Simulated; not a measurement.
Molecular dynamics of AlBH$_{3}$Cl (part 1 of 2)

AlBH$_{3}$Cl, SMILES [AlH2][BH]Cl, computed with RKS BLYP-d3bjatm/6-31G*.

The geometry comes from this level: PBE0-D4/def2-TZVP. Figures and captions count atoms from 1; the log counts them from 0 in places.

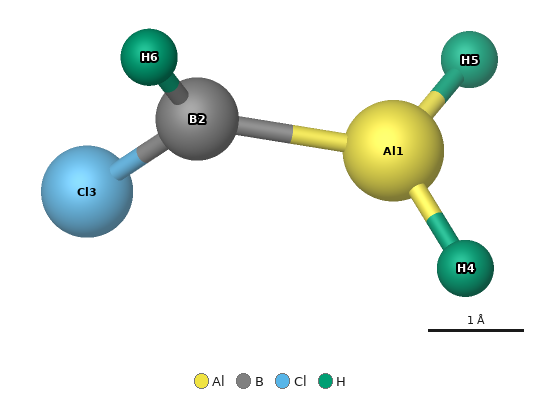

Fig. 1: The structure as given in the input (ball-and-stick view, seen at a tilt; atoms are numbered from 1 in the order of the input). Sticks mark near contacts. Bond lengths as drawn: Al–B 2.13 Å, Al–H 1.59 Å, B–Cl 1.76 Å and B–H 1.20 Å.

The input:
```yaml
crystal:
  periodic: [false, false, false]
  atoms:
    - {symbol: Al, position_ang: [-0.701072, 0.444257, -0.653039]}
    - {symbol: B, position_ang: [0.862189, -0.302387, 0.583765]}
    - {symbol: Cl, position_ang: [0.537080, -1.764489, 1.499940]}
    - {symbol: H, position_ang: [-0.841368, -0.039862, -2.161862]}
    - {symbol: H, position_ang: [-1.776992, 1.460342, -0.069695]}
    - {symbol: H, position_ang: [1.962062, 0.138140, 0.754792]}
basis:
  gaussian: {orbitals: "6-31G*"}
hamiltonian: {xc: {name: BLYP}, dispersion: d3bjatm}
md: {timestep: 0.5 fs, n_steps: 50, ensemble: nvt_nose_hoover, temperature: 500, initial_velocities: maxwell_boltzmann, seed: 472}
```

Launched with:
```bash
dft run in.yaml --threads 2 --pin off --events-out ev --progress --plain --max-ram 4352MiB
```

What the program printed:
```
Functional definition: BLYP
  name "BLYP"
  cite "Becke, Phys. Rev. A 38, 3098 (1988) doi:10.1103/PhysRevA.38.3098"
  cite "Lee, Yang & Parr, Phys. Rev. B 37, 785 (1988) doi:10.1103/PhysRevB.37.785"
  parameter beta = 0.0042
  parameter a = 0.04918
  parameter b = 0.132
  parameter c = 0.2533
  parameter d = 0.349
  exchange = b88_x(beta = beta)
  correlation = lyp_c(a = a, b = b, c = c, d = d)
708 factors; their error is unknown
mean field evaluation 1: about -19841.0804 eV, gradient 2.1e1 eV
mean field evaluation 2: about -19841.0035 eV, gradient 2.3e1 eV
mean field evaluation 4: about -19842.8141 eV, gradient 1.3e0 eV
mean field evaluation 8: about -19842.7873 eV, gradient 2.2e-2 eV
mean field -19842.78731945 eV, -729.2089840656 hartree, gradient 4.3e-5 eV, S^2 0.000000; 0 other end points of the search recorded, 0 dependent functions left out
the calculation of the forces begins
reference -19842.78766482 eV, -729.2089967575 hartree; 19, 19 occupied and 40, 40 virtual orbitals, 708 factors
md step     0: t =     0.00 fs  T =   500.0 K  F+E_penalty+E_count = -19843.01634744 eV  E_kin = 0.258520 eV  conserved = -19842.75782744 eV  (24 SCF iters)
these checks for a lower state are left out or cut short: starts, cluster_reference, orbital_swaps, neighbouring_geometries, increment
708 factors; their error is unknown
mean field evaluation 16: about -19842.8130 eV, gradient 1.0e-3 eV
mean field -19842.78115741 eV, -729.2087576147 hartree, gradient 1.5e-5 eV, S^2 0.000000; 0 other end points of the search recorded, 0 dependent functions left out
the calculation of the forces begins
reference -19842.78150270 eV, -729.2087703039 hartree; 19, 19 occupied and 40, 40 virtual orbitals, 708 factors
md step     1: t =     0.50 fs  T =   488.3 K  F+E_penalty+E_count = -19843.01027554 eV  E_kin = 0.252481 eV  conserved = -19842.75779499 eV  (28 SCF iters, 3 dispersion substeps)
[... from here on the SCF iterations and repeated set-up lines of each step are left out, up to the last step ...]
md step     2: t =     1.00 fs  T =   470.2 K  F+E_penalty+E_count = -19843.00083356 eV  E_kin = 0.243098 eV  conserved = -19842.75773627 eV  (28 SCF iters, 3 dispersion substeps)
md step     3: t =     1.50 fs  T =   447.3 K  F+E_penalty+E_count = -19842.98894275 eV  E_kin = 0.231285 eV  conserved = -19842.75765901 eV  (28 SCF iters, 3 dispersion substeps)
md step     4: t =     2.00 fs  T =   422.1 K  F+E_penalty+E_count = -19842.97581186 eV  E_kin = 0.218241 eV  conserved = -19842.75757486 eV  (27 SCF iters, 3 dispersion substeps)
md step     5: t =     2.50 fs  T =   397.0 K  F+E_penalty+E_count = -19842.96275535 eV  E_kin = 0.205265 eV  conserved = -19842.75749750 eV  (28 SCF iters, 3 dispersion substeps)
md step     6: t =     3.00 fs  T =   374.4 K  F+E_penalty+E_count = -19842.95098256 eV  E_kin = 0.193556 eV  conserved = -19842.75743951 eV  (28 SCF iters, 3 dispersion substeps)
md step     7: t =     3.50 fs  T =   355.9 K  F+E_penalty+E_count = -19842.94140270 eV  E_kin = 0.184013 eV  conserved = -19842.75740980 eV  (27 SCF iters, 3 dispersion substeps)
md step     8: t =     4.00 fs  T =   342.5 K  F+E_penalty+E_count = -19842.93448704 eV  E_kin = 0.177106 eV  conserved = -19842.75741164 eV  (28 SCF iters, 3 dispersion substeps)
md step     9: t =     4.50 fs  T =   334.2 K  F+E_penalty+E_count = -19842.93021759 eV  E_kin = 0.172818 eV  conserved = -19842.75744214 eV  (28 SCF iters, 3 dispersion substeps)
md step    10: t =     5.00 fs  T =   330.1 K  F+E_penalty+E_count = -19842.92812963 eV  E_kin = 0.170694 eV  conserved = -19842.75749331 eV  (28 SCF iters, 3 dispersion substeps)
md step    11: t =     5.50 fs  T =   328.7 K  F+E_penalty+E_count = -19842.92743375 eV  E_kin = 0.169955 eV  conserved = -19842.75755400 eV  (27 SCF iters, 3 dispersion substeps)
md step    12: t =     6.00 fs  T =   328.2 K  F+E_penalty+E_count = -19842.92718729 eV  E_kin = 0.169671 eV  conserved = -19842.75761241 eV  (27 SCF iters, 3 dispersion substeps)
md step    13: t =     6.50 fs  T =   326.7 K  F+E_penalty+E_count = -19842.92647855 eV  E_kin = 0.168940 eV  conserved = -19842.75765808 eV  (28 SCF iters, 3 dispersion substeps)
md step    14: t =     7.00 fs  T =   323.1 K  F+E_penalty+E_count = -19842.92459081 eV  E_kin = 0.167053 eV  conserved = -19842.75768352 eV  (29 SCF iters, 3 dispersion substeps)
md step    15: t =     7.50 fs  T =   316.4 K  F+E_penalty+E_count = -19842.92112184 eV  E_kin = 0.163611 eV  conserved = -19842.75768497 eV  (28 SCF iters, 3 dispersion substeps)
md step    16: t =     8.00 fs  T =   306.7 K  F+E_penalty+E_count = -19842.91604496 eV  E_kin = 0.158587 eV  conserved = -19842.75766268 eV  (29 SCF iters, 3 dispersion substeps)
md step    17: t =     8.50 fs  T =   294.6 K  F+E_penalty+E_count = -19842.90970682 eV  E_kin = 0.152324 eV  conserved = -19842.75762073 eV  (24 SCF iters, 3 dispersion substeps)
md step    18: t =     9.00 fs  T =   281.4 K  F+E_penalty+E_count = -19842.90276403 eV  E_kin = 0.145470 eV  conserved = -19842.75756628 eV  (28 SCF iters, 3 dispersion substeps)
md step    19: t =     9.50 fs  T =   268.6 K  F+E_penalty+E_count = -19842.89606921 eV  E_kin = 0.138869 eV  conserved = -19842.75750891 eV  (28 SCF iters, 3 dispersion substeps)
md step    20: t =    10.00 fs  T =   258.0 K  F+E_penalty+E_count = -19842.89052344 eV  E_kin = 0.133411 eV  conserved = -19842.75745818 eV  (27 SCF iters, 3 dispersion substeps)
md step    21: t =    10.50 fs  T =   251.2 K  F+E_penalty+E_count = -19842.88692413 eV  E_kin = 0.129888 eV  conserved = -19842.75742236 eV  (28 SCF iters, 3 dispersion substeps)
md step    22: t =    11.00 fs  T =   249.2 K  F+E_penalty+E_count = -19842.88583647 eV  E_kin = 0.128858 eV  conserved = -19842.75740625 eV  (27 SCF iters, 3 dispersion substeps)
md step    23: t =    11.50 fs  T =   252.6 K  F+E_penalty+E_count = -19842.88751627 eV  E_kin = 0.130579 eV  conserved = -19842.75741060 eV  (28 SCF iters, 3 dispersion substeps)
md step    24: t =    12.00 fs  T =   261.1 K  F+E_penalty+E_count = -19842.89189704 eV  E_kin = 0.134988 eV  conserved = -19842.75743261 eV  (28 SCF iters, 3 dispersion substeps)
md step    25: t =    12.50 fs  T =   274.2 K  F+E_penalty+E_count = -19842.89863564 eV  E_kin = 0.141748 eV  conserved = -19842.75746677 eV  (27 SCF iters, 3 dispersion substeps)
md step    26: t =    13.00 fs  T =   290.8 K  F+E_penalty+E_count = -19842.90719727 eV  E_kin = 0.150331 eV  conserved = -19842.75750682 eV  (28 SCF iters, 3 dispersion substeps)
md step    27: t =    13.50 fs  T =   309.7 K  F+E_penalty+E_count = -19842.91695143 eV  E_kin = 0.160114 eV  conserved = -19842.75754785 eV  (28 SCF iters, 3 dispersion substeps)
md step    28: t =    14.00 fs  T =   329.7 K  F+E_penalty+E_count = -19842.92725164 eV  E_kin = 0.170452 eV  conserved = -19842.75758598 eV  (28 SCF iters, 3 dispersion substeps)
md step    29: t =    14.50 fs  T =   349.6 K  F+E_penalty+E_count = -19842.93749032 eV  E_kin = 0.180741 eV  conserved = -19842.75762064 eV  (27 SCF iters, 3 dispersion substeps)
md step    30: t =    15.00 fs  T =   368.3 K  F+E_penalty+E_count = -19842.94711933 eV  E_kin = 0.190431 eV  conserved = -19842.75765151 eV  (28 SCF iters, 3 dispersion substeps)
md step    31: t =    15.50 fs  T =   385.0 K  F+E_penalty+E_count = -19842.95565398 eV  E_kin = 0.199038 eV  conserved = -19842.75767885 eV  (28 SCF iters, 3 dispersion substeps)
md step    32: t =    16.00 fs  T =   398.7 K  F+E_penalty+E_count = -19842.96266913 eV  E_kin = 0.206135 eV  conserved = -19842.75770271 eV  (28 SCF iters, 3 dispersion substeps)
md step    33: t =    16.50 fs  T =   408.8 K  F+E_penalty+E_count = -19842.96780059 eV  E_kin = 0.211359 eV  conserved = -19842.75772173 eV  (27 SCF iters, 3 dispersion substeps)
md step    34: t =    17.00 fs  T =   414.7 K  F+E_penalty+E_count = -19842.97076168 eV  E_kin = 0.214423 eV  conserved = -19842.75773391 eV  (27 SCF iters, 3 dispersion substeps)
md step    35: t =    17.50 fs  T =   416.1 K  F+E_penalty+E_count = -19842.97137350 eV  E_kin = 0.215150 eV  conserved = -19842.75773689 eV  (24 SCF iters, 3 dispersion substeps)
md step    36: t =    18.00 fs  T =   412.9 K  F+E_penalty+E_count = -19842.96960307 eV  E_kin = 0.213509 eV  conserved = -19842.75772808 eV  (28 SCF iters, 3 dispersion substeps)
md step    37: t =    18.50 fs  T =   405.5 K  F+E_penalty+E_count = -19842.96559968 eV  E_kin = 0.209648 eV  conserved = -19842.75770614 eV  (28 SCF iters, 3 dispersion substeps)
md step    38: t =    19.00 fs  T =   394.4 K  F+E_penalty+E_count = -19842.95971356 eV  E_kin = 0.203916 eV  conserved = -19842.75767162 eV  (28 SCF iters, 3 dispersion substeps)
md step    39: t =    19.50 fs  T =   380.7 K  F+E_penalty+E_count = -19842.95248545 eV  E_kin = 0.196851 eV  conserved = -19842.75762757 eV  (28 SCF iters, 3 dispersion substeps)
md step    40: t =    20.00 fs  T =   365.8 K  F+E_penalty+E_count = -19842.94460016 eV  E_kin = 0.189130 eV  conserved = -19842.75757927 eV  (27 SCF iters, 3 dispersion substeps)
md step    41: t =    20.50 fs  T =   351.0 K  F+E_penalty+E_count = -19842.93680650 eV  E_kin = 0.181497 eV  conserved = -19842.75753308 eV  (27 SCF iters, 3 dispersion substeps)
md step    42: t =    21.00 fs  T =   337.8 K  F+E_penalty+E_count = -19842.92981772 eV  E_kin = 0.174658 eV  conserved = -19842.75749573 eV  (27 SCF iters, 3 dispersion substeps)
md step    43: t =    21.50 fs  T =   327.2 K  F+E_penalty+E_count = -19842.92421030 eV  E_kin = 0.169186 eV  conserved = -19842.75747253 eV  (28 SCF iters, 3 dispersion substeps)
md step    44: t =    22.00 fs  T =   320.0 K  F+E_penalty+E_count = -19842.92034316 eV  E_kin = 0.165436 eV  conserved = -19842.75746635 eV  (28 SCF iters, 3 dispersion substeps)
md step    45: t =    22.50 fs  T =   316.2 K  F+E_penalty+E_count = -19842.91831233 eV  E_kin = 0.163508 eV  conserved = -19842.75747738 eV  (27 SCF iters, 3 dispersion substeps)
md step    46: t =    23.00 fs  T =   315.7 K  F+E_penalty+E_count = -19842.91794598 eV  E_kin = 0.163230 eV  conserved = -19842.75750343 eV  (28 SCF iters, 3 dispersion substeps)
md step    47: t =    23.50 fs  T =   317.6 K  F+E_penalty+E_count = -19842.91883611 eV  E_kin = 0.164202 eV  conserved = -19842.75754037 eV  (28 SCF iters, 3 dispersion substeps)
md step    48: t =    24.00 fs  T =   320.8 K  F+E_penalty+E_count = -19842.92039951 eV  E_kin = 0.165846 eV  conserved = -19842.75758301 eV  (28 SCF iters, 3 dispersion substeps)
md step    49: t =    24.50 fs  T =   323.9 K  F+E_penalty+E_count = -19842.92195820 eV  E_kin = 0.167489 eV  conserved = -19842.75762544 eV  (28 SCF iters, 3 dispersion substeps)
these checks for a lower state are left out or cut short: starts, cluster_reference, orbital_swaps, neighbouring_geometries, increment
708 factors; their error is unknown
mean field -19842.69914323 eV, -729.2057436493 hartree, gradient 1.4e-5 eV, S^2 0.000000; 0 other end points of the search recorded, 0 dependent functions left out
the calculation of the forces begins
reference -19842.69949291 eV, -729.2057564997 hartree; 19, 19 occupied and 40, 40 virtual orbitals, 708 factors
708 factors; their error is unknown
mean field -19842.69914323 eV, -729.2057436493 hartree, gradient 1.4e-5 eV, S^2 0.000000; 1 other end points of the search recorded, 0 dependent functions left out
the calculation of the forces begins
reference -19842.69949291 eV, -729.2057564997 hartree; 19, 19 occupied and 40, 40 virtual orbitals, 708 factors
md step    50: t =    25.00 fs  T =   325.8 K  F+E_penalty+E_count = -19842.92283258 eV  E_kin = 0.168459 eV  conserved = -19842.75766135 eV  (24 SCF iters, 3 dispersion substeps)
```

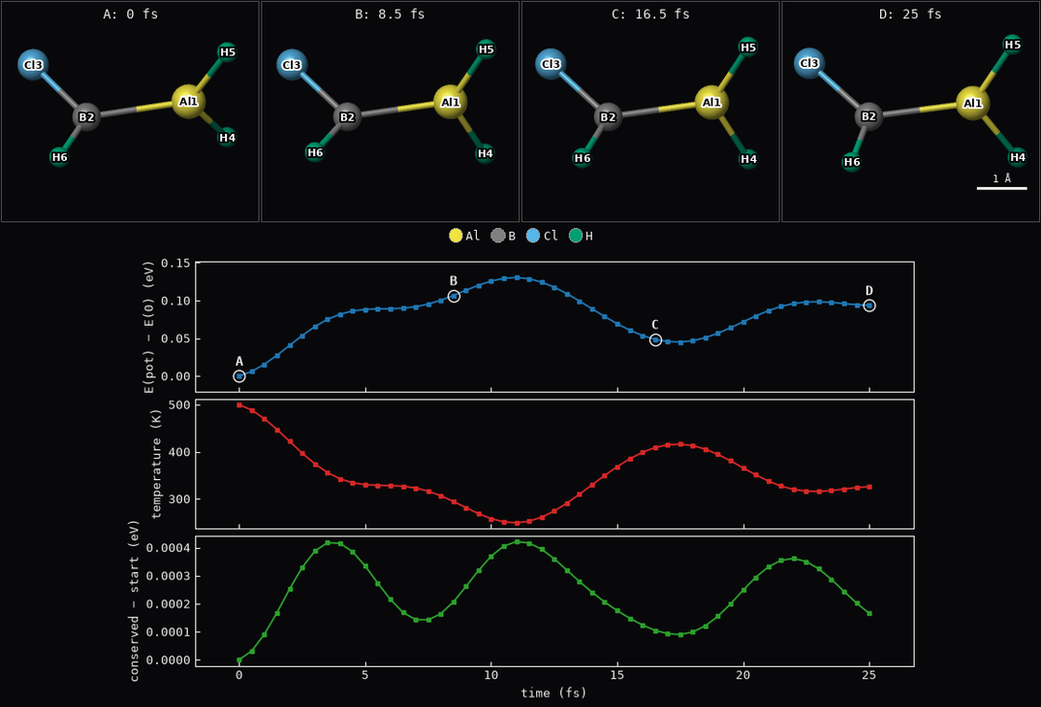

Fig. 2: Frames of the molecular dynamics (ball-and-stick, seen at a tilt) above the curves, on which the letters mark them. The trajectory kept here has 51 frames over 25 fs. The temperature starts at 500 K, ranges from 249 to 500 K and averages 352 K over the second half. The potential energy ends 0.094 eV above its first value. The conserved quantity stays within 0.00042 eV. After an unweighted best fit of the last frame on the first, the root-mean-square displacement is 0.26 Å.

```
Total energy: -19842.92318226 eV, -729.2139769316 hartree
Atom 0 at    -0.727684     0.508043    -0.705304 Å, force    -0.064930     0.020551     0.128541 eV/Å
Atom 1 at     0.823894    -0.350928     0.513974 Å, force    -0.879586    -0.476104     0.007472 eV/Å
Atom 2 at     0.570111    -1.811403     1.575285 Å, force     0.352023     0.766248    -0.502179 eV/Å
Atom 3 at    -0.594108     0.543596    -2.292649 Å, force     0.066377    -0.109445    -0.157554 eV/Å
Atom 4 at    -1.988408     1.306305    -0.129175 Å, force    -0.032909    -0.003197     0.118851 eV/Å
Atom 5 at     1.887568     0.171824     0.442736 Å, force     0.559025    -0.198053     0.404870 eV/Å
Dipole moment:     0.080332     0.067941    -0.036930 e Å
```

Trajectory as extended XYZ (Å, eV, eV/Å), 51 frames, from step=0 to step=50:
```
6
Properties=species:S:1:pos:R:3:forces:R:3 step=0 time_fs=0.0 energy=-19843.01635 temperature=500.0
Al   -0.7011    0.4443   -0.6530    0.0971   0.0001   0.0418
B     0.8622   -0.3024    0.5838    0.0693   0.4800  -0.3153
Cl    0.5371   -1.7645    1.4999   -0.1251  -0.6036   0.3809
H    -0.8414   -0.0399   -2.1619   -0.0341  -0.0461  -0.1589
H    -1.7770    1.4603   -0.0697   -0.1271   0.1032   0.0470
H     1.9621    0.1381    0.7548    0.1198   0.0664   0.0044
6
Properties=species:S:1:pos:R:3:forces:R:3 step=1 time_fs=0.5 energy=-19843.01028 temperature=488.3
Al   -0.7027    0.4455   -0.6543    0.2068  -0.0033   0.1625
B     0.8602   -0.3055    0.5817    0.1896   0.5375  -0.2698
Cl    0.5381   -1.7644    1.5010   -0.1599  -0.6575   0.3977
H    -0.8218   -0.0277   -2.1561   -0.0652  -0.0864  -0.3064
H    -1.7719    1.4569   -0.0668   -0.1873   0.1463   0.0671
H     1.9660    0.1288    0.7642    0.0160   0.0634  -0.0511
6
Properties=species:S:1:pos:R:3:forces:R:3 step=2 time_fs=1.0 energy=-19843.00083 temperature=470.2
Al   -0.7044    0.4466   -0.6555    0.3076  -0.0058   0.2784
B     0.8583   -0.3084    0.5795    0.3088   0.5896  -0.2205
Cl    0.5392   -1.7644    1.5022   -0.1937  -0.7078   0.4124
H    -0.8024   -0.0158   -2.1511   -0.0923  -0.1228  -0.4473
H    -1.7673    1.4538   -0.0638   -0.2430   0.1851   0.0851
H     1.9699    0.1197    0.7736   -0.0873   0.0618  -0.1080
6
Properties=species:S:1:pos:R:3:forces:R:3 step=3 time_fs=1.5 energy=-19842.98894 temperature=447.3
Al   -0.7060    0.4478   -0.6568    0.3973  -0.0077   0.3839
B     0.8565   -0.3113    0.5773    0.4210   0.6342  -0.1687
Cl    0.5402   -1.7645    1.5033   -0.2264  -0.7540   0.4249
H    -0.7832   -0.0041   -2.1472   -0.1153  -0.1535  -0.5750
H    -1.7633    1.4511   -0.0606   -0.2923   0.2178   0.0998
H     1.9736    0.1107    0.7826   -0.1844   0.0632  -0.1650
6
Properties=species:S:1:pos:R:3:forces:R:3 step=4 time_fs=2.0 energy=-19842.97581 temperature=422.1
Al   -0.7076    0.4490   -0.6580    0.4744  -0.0092   0.4733
B     0.8547   -0.3139    0.5750    0.5210   0.6695  -0.1158
Cl    0.5412   -1.7646    1.5045   -0.2576  -0.7956   0.4350
H    -0.7643    0.0071   -2.1447   -0.1342  -0.1767  -0.6823
H    -1.7600    1.4490   -0.0571   -0.3333   0.2429   0.1103
H     1.9769    0.1019    0.7913   -0.2702   0.0692  -0.2205
6
Properties=species:S:1:pos:R:3:forces:R:3 step=5 time_fs=2.5 energy=-19842.96276 temperature=397.0
Al   -0.7092    0.4502   -0.6591    0.5378  -0.0107   0.5413
B     0.8531   -0.3165    0.5727    0.6044   0.6946  -0.0634
Cl    0.5423   -1.7647    1.5057   -0.2871  -0.8324   0.4425
H    -0.7457    0.0180   -2.1438   -0.1496  -0.1908  -0.7629
H    -1.7574    1.4474   -0.0534   -0.3647   0.2589   0.1156
H     1.9795    0.0932    0.7994   -0.3408   0.0804  -0.2731
6
Properties=species:S:1:pos:R:3:forces:R:3 step=6 time_fs=3.0 energy=-19842.95098 temperature=374.4
Al   -0.7107    0.4514   -0.6602    0.5875  -0.0121   0.5839
B     0.8516   -0.3189    0.5704    0.6683   0.7087  -0.0128
Cl    0.5432   -1.7649    1.5069   -0.3147  -0.8640   0.4473
H    -0.7275    0.0284   -2.1447   -0.1624  -0.1951  -0.8118
H    -1.7558    1.4465   -0.0494   -0.3853   0.2651   0.1149
H     1.9814    0.0847    0.8069   -0.3933   0.0974  -0.3215
6
Properties=species:S:1:pos:R:3:forces:R:3 step=7 time_fs=3.5 energy=-19842.94140 temperature=355.9
Al   -0.7121    0.4526   -0.6612    0.6238  -0.0133   0.5986
B     0.8503   -0.3211    0.5681    0.7103   0.7119   0.0346
Cl    0.5442   -1.7652    1.5082   -0.3402  -0.8903   0.4494
H    -0.7097    0.0383   -2.1475   -0.1735  -0.1893  -0.8259
H    -1.7550    1.4462   -0.0451   -0.3947   0.2609   0.1078
H     1.9822    0.0764    0.8137   -0.4256   0.1201  -0.3645
6
Properties=species:S:1:pos:R:3:forces:R:3 step=8 time_fs=4.0 energy=-19842.93449 temperature=342.5
Al   -0.7135    0.4538   -0.6622    0.6478  -0.0140   0.5848
B     0.8491   -0.3232    0.5658    0.7289   0.7042   0.0779
Cl    0.5451   -1.7655    1.5095   -0.3634  -0.9111   0.4488
H    -0.6922    0.0478   -2.1524   -0.1842  -0.1738  -0.8044
H    -1.7553    1.4465   -0.0405   -0.3927   0.2463   0.0942
H     1.9821    0.0685    0.8195   -0.4366   0.1484  -0.4013
6
Properties=species:S:1:pos:R:3:forces:R:3 step=9 time_fs=4.5 energy=-19842.93022 temperature=334.2
Al   -0.7149    0.4550   -0.6632    0.6612  -0.0137   0.5441
B     0.8481   -0.3251    0.5635    0.7237   0.6861   0.1161
Cl    0.5461   -1.7659    1.5108   -0.3839  -0.9262   0.4455
H    -0.6752    0.0568   -2.1591   -0.1955  -0.1499  -0.7490
H    -1.7564    1.4474   -0.0358   -0.3798   0.2221   0.0743
H     1.9809    0.0609    0.8244   -0.4257   0.1817  -0.4311
6
Properties=species:S:1:pos:R:3:forces:R:3 step=10 time_fs=5.0 energy=-19842.92813 temperature=330.1
Al   -0.7162    0.4562   -0.6641    0.6656  -0.0118   0.4798
B     0.8472   -0.3268    0.5613    0.6946   0.6582   0.1485
Cl    0.5469   -1.7664    1.5122   -0.4017  -0.9357   0.4396
H    -0.6587    0.0655   -2.1677   -0.2083  -0.1193  -0.6635
H    -1.7585    1.4489   -0.0308   -0.3570   0.1892   0.0488
H     1.9787    0.0537    0.8283   -0.3933   0.2194  -0.4531
6
Properties=species:S:1:pos:R:3:forces:R:3 step=11 time_fs=5.5 energy=-19842.92743 temperature=328.7
Al   -0.7174    0.4573   -0.6649    0.6628  -0.0076   0.3968
B     0.8465   -0.3284    0.5590    0.6424   0.6214   0.1746
Cl    0.5478   -1.7669    1.5136   -0.4164  -0.9395   0.4311
H    -0.6427    0.0739   -2.1778   -0.2231  -0.0840  -0.5536
H    -1.7614    1.4508   -0.0258   -0.3255   0.1490   0.0184
H     1.9756    0.0470    0.8310   -0.3402   0.2606  -0.4673
```

Timing: the run behind this (6 atoms in its input) took 43 s of wall time on 2 threads of Arm Neoverse V1. The host was shared, so the time is rough. The program was a development build.
